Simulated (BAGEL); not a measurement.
# HF/3-21G (density fitting with qzvpp-jkfit) run of C2H4O (SMILES C1CO1)

What is the vertical electron affinity of C2H4O at HF/3-21G (density fitting with qzvpp-jkfit)? 

The results are computed with BAGEL 1.2.2.

2 further runs of the same task are left out: 1 that didn't finish, 1 set aside as unsound or not needed. Runs told in other sessions of the task aren't counted.

**Experimental background.**

From NIST CCCBDB, for the gas: dipole moment 1.89 D.

How close the calculation comes is told below.

**1. Starting point**

C2H4O has 7 atoms, charge 0, and is taken as a singlet. SMILES: `C1CO1`. The shape is that of a PBE0-D4/def2-TZVP optimisation.

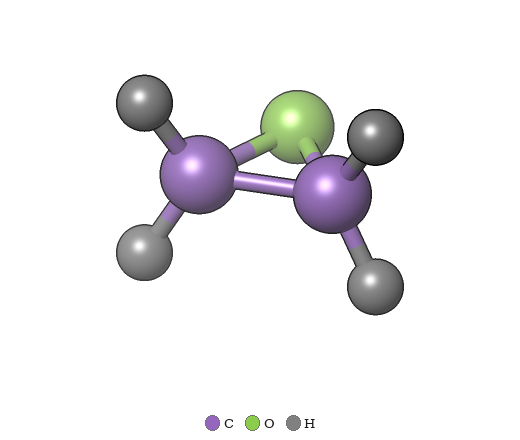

Viewed from a chosen angle; carbon purple, oxygen green, hydrogen grey.

**2. A single-point energy at HF/3-21G (density fitting with qzvpp-jkfit)**

calc.json reads:

```json
{ "bagel" : [

{
  "title" : "molecule",
  "basis" : "3-21g",
  "df_basis" : "qzvpp-jkfit",
  "angstrom" : true,
  "geometry" : [
    { "atom" : "C", "xyz" : [   -0.604500,   -0.272900,   -0.303700 ] },
    { "atom" : "C", "xyz" : [    0.650000,    0.164200,    0.297000 ] },
    { "atom" : "O", "xyz" : [   -0.339900,    1.100600,   -0.086300 ] },
    { "atom" : "H", "xyz" : [   -0.619200,   -0.584700,   -1.344900 ] },
    { "atom" : "H", "xyz" : [   -1.378400,   -0.703100,    0.326900 ] },
    { "atom" : "H", "xyz" : [    0.797000,    0.054800,    1.368500 ] },
    { "atom" : "H", "xyz" : [    1.556200,    0.173200,   -0.303300 ] }
  ]
},
{
  "title" : "hf"
},
{
  "title" : "print",
  "file" : "orbitals.molden",
  "orbitals" : true
}

]}
```

On the command line:

```sh
$ BAGEL_NUM_THREADS=1 BAGEL calc.json > calc.out
```

Log:

```text
* using 1 threads per process

  ===============================================================
  ===============================================================

  *** Geometry ***

  { "atom" : "C", "xyz" : [     -1.142339,     -0.515706,     -0.573910 ] },
  { "atom" : "C", "xyz" : [      1.228322,      0.310293,      0.561249 ] },
  { "atom" : "O", "xyz" : [     -0.642318,      2.079833,     -0.163083 ] },
  { "atom" : "H", "xyz" : [     -1.170118,     -1.104923,     -2.541493 ] },
  { "atom" : "H", "xyz" : [     -2.604798,     -1.328666,      0.617751 ] },
  { "atom" : "H", "xyz" : [      1.506112,      0.103557,      2.586090 ] },
  { "atom" : "H", "xyz" : [      2.940792,      0.327301,     -0.573154 ] },

  Number of auxiliary basis functions:      299

  Since a DF basis is specified, we compute 2- and 3-index integrals:
    o Being stored without compression. Storage requirement is 0.003 GB

  Number of basis functions:       35
  Number of electrons      :       24

    * METHOD: MOLECULE                             0.06

  *** RHF ***

  === Nuclear Repulsion ===
    75.7073980979

      * DIIS with orbital gradients will be used.

  === RHF iteration (3-21g) ===
      0       -151.92798955          0.02592649           0.01
      1       -151.97733705          0.01542618           0.01
      2       -151.99588011          0.00244153           0.01
      3       -151.99663120          0.00036251           0.01
      4       -151.99665711          0.00011365           0.01
      5       -151.99666078          0.00002430           0.01
      6       -151.99666097          0.00000575           0.01
      7       -151.99666098          0.00000118           0.01
      8       -151.99666098          0.00000024           0.01
      9       -151.99666098          0.00000008           0.01
     10       -151.99666098          0.00000003           0.01
     11       -151.99666098          0.00000001           0.01
    * SCF iteration converged.

    * Permanent dipole moment:
           (   -0.306359,     0.975676,    -0.070061) a.u.

    * METHOD: HF                                   0.13

    * METHOD: PRINT                                0.00

  ===============================================================
```

It took 0.32 s on 1 thread of Arm Neoverse V1, shared host.

**3. The doublet anion at the same level**

input.json reads:

```json
{ "bagel" : [

{
  "title" : "molecule",
  "basis" : "3-21g",
  "df_basis" : "qzvpp-jkfit",
  "angstrom" : "true",
  "geometry" : [
    { "atom" : "C", "xyz" : [      -0.604500,      -0.272900,      -0.303700 ] },
    { "atom" : "C", "xyz" : [       0.650000,       0.164200,       0.297000 ] },
    { "atom" : "O", "xyz" : [      -0.339900,       1.100600,      -0.086300 ] },
    { "atom" : "H", "xyz" : [      -0.619200,      -0.584700,      -1.344900 ] },
    { "atom" : "H", "xyz" : [      -1.378400,      -0.703100,       0.326900 ] },
    { "atom" : "H", "xyz" : [       0.797000,       0.054800,       1.368500 ] },
    { "atom" : "H", "xyz" : [       1.556200,       0.173200,      -0.303300 ] }
  ]
},

{
  "title" : "uhf",
  "charge" : -1,
  "nopen" : 1
},

{
  "title" : "print",
  "file" : "orbitals.molden",
  "orbitals" : "true"
}

]}
```

On the command line:

```sh
$ BAGEL_NUM_THREADS=1 BAGEL input.json > input.out
```

Log:

```text
* using 1 threads per process

  ===============================================================
  ===============================================================

  *** Geometry ***

  { "atom" : "C", "xyz" : [     -1.142339,     -0.515706,     -0.573910 ] },
  { "atom" : "C", "xyz" : [      1.228322,      0.310293,      0.561249 ] },
  { "atom" : "O", "xyz" : [     -0.642318,      2.079833,     -0.163083 ] },
  { "atom" : "H", "xyz" : [     -1.170118,     -1.104923,     -2.541493 ] },
  { "atom" : "H", "xyz" : [     -2.604798,     -1.328666,      0.617751 ] },
  { "atom" : "H", "xyz" : [      1.506112,      0.103557,      2.586090 ] },
  { "atom" : "H", "xyz" : [      2.940792,      0.327301,     -0.573154 ] },

  Number of auxiliary basis functions:      299

  Since a DF basis is specified, we compute 2- and 3-index integrals:
    o Being stored without compression. Storage requirement is 0.003 GB

  Number of basis functions:       35
  Number of electrons      :       24

    * METHOD: MOLECULE                             0.06

  *** Open-shell HF ***

  === Nuclear Repulsion ===
    75.7073980979

      * DIIS with orbital gradients will be used.

  === UHF iteration (3-21g) ===
      0       -151.61658394          0.06444189           0.02
      1       -151.70614557          0.03459936           0.01
      2       -151.72713175          0.02159635           0.01
      3       -151.73833316          0.00192184           0.01
      4       -151.73872400          0.00055043           0.01
      5       -151.73887924          0.00030623           0.01
      6       -151.73896807          0.00017381           0.01
      7       -151.73900334          0.00011335           0.01
      8       -151.73902850          0.00003621           0.01
      9       -151.73902961          0.00002013           0.02
     10       -151.73903185          0.00000629           0.02
     11       -151.73903217          0.00000369           0.02
     12       -151.73903225          0.00000207           0.02
     13       -151.73903228          0.00000086           0.01
     14       -151.73903228          0.00000023           0.01
     15       -151.73903228          0.00000016           0.02
     16       -151.73903228          0.00000012           0.02
     17       -151.73903228          0.00000008           0.01
     18       -151.73903228          0.00000006           0.02
     19       -151.73903228          0.00000004           0.02
     20       -151.73903228          0.00000003           0.02
     21       -151.73903228          0.00000002           0.01
     22       -151.73903228          0.00000001           0.02
     23       -151.73903228          0.00000001           0.01
    * SCF iteration converged.

    * S^2 (UHF) is 0.7713

    * Permanent dipole moment:
           (   -0.105078,     0.334237,    -0.024035) a.u.

    * METHOD: UHF                                  0.41

    * METHOD: PRINT                                0.00

  ===============================================================
```

It took 0.6 s on 1 thread of Arm Neoverse V1, shared host.

**4. Results**

At HF/3-21G (density fitting with qzvpp-jkfit):

| quantity | value |
| --- | --- |
| singlet C2H4O: total energy | -151.99666 Eh |
| singlet C2H4O: dipole moment | 2.61 D |
| singlet C2H4O: HOMO energy | -12.05 eV |
| singlet C2H4O: LUMO energy | 7.45 eV |
| singlet C2H4O: HOMO–LUMO gap | 19.50 eV |
| doublet anion: total energy | -151.73903 Eh |
| doublet anion: ⟨S²⟩ | 0.771 |
| vertical electron affinity (to the doublet anion) | -7.010 eV |

**Reading.** The anion lies 7.01 eV (676 kJ/mol) above the neutral: the electron isn't bound at this level, and such a value depends on the basis. Without diffuse functions anions come out too high. Hartree–Fock misses the correlation that binds many anions. At HF/3-21G: Experiment gives 1.89 D for the dipole moment (NIST CCCBDB), so the computed value is 0.72 D (38 %) too high.
